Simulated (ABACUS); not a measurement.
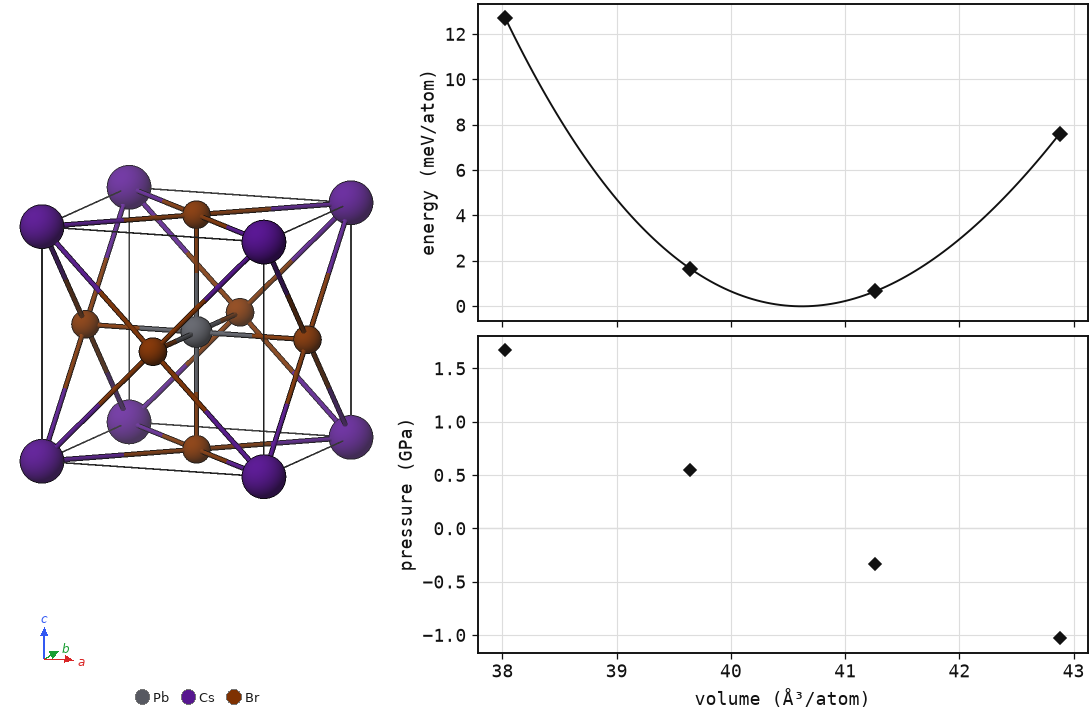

The picture above shows the energy and pressure against volume for CsPbBr₃, space group Pm-3m (No. 221). The conventional cell is drawn beside the plot.

Cell as given: a = 5.870 Å, b = 5.870 Å, c = 5.870 Å, α = 90.00°, β = 90.00°, γ = 90.00°; 5 atoms.

How it was computed, with ABACUS 3.10.1: DFT in plane waves or numerical atomic orbitals with pseudopotentials, no spin polarisation; energies at scaled volumes of the given cell, shape and fractions fixed, counted from the fit's minimum, third-order Birch-Murnaghan fit. Level: PBEsol.

- k mesh: 4×4×4
- occupations: Fermi–Dirac
- smearing width: 0.05 eV
- potentials: PseudoDojo NC SR 0.4 PBEsol stringent
- wave cutoff: 1211 eV
- density cutoff: 4844 eV
- program settings: basis pw

**Give the fitted equation-of-state parameters.**

A third-order Birch–Murnaghan fit gives V0 = 40.62 Å³/atom, B0 = 21.6 GPa and B′ = 4.8.

**How does the pressure vary with volume?**

It falls from 1.67 GPa at volume 38.03 Å³/atom to −1.03 GPa at 42.88 Å³/atom, and changes sign near 40.7 Å³/atom.

Caveats: spin-orbit coupling left out, heavy elements.

Time and hardware: 5 timed runs behind this (PBEsol equation of state; inputs of 5 atoms) took 55 s to 3.8 min of wall time each (median 56 s), on 4 MPI ranks of Intel Xeon Platinum 8559C (Emerald Rapids). Launch command: `OMP_NUM_THREADS=1 mpirun -np 4 abacus > log`. The hosts were shared with other jobs, which can slow a run.
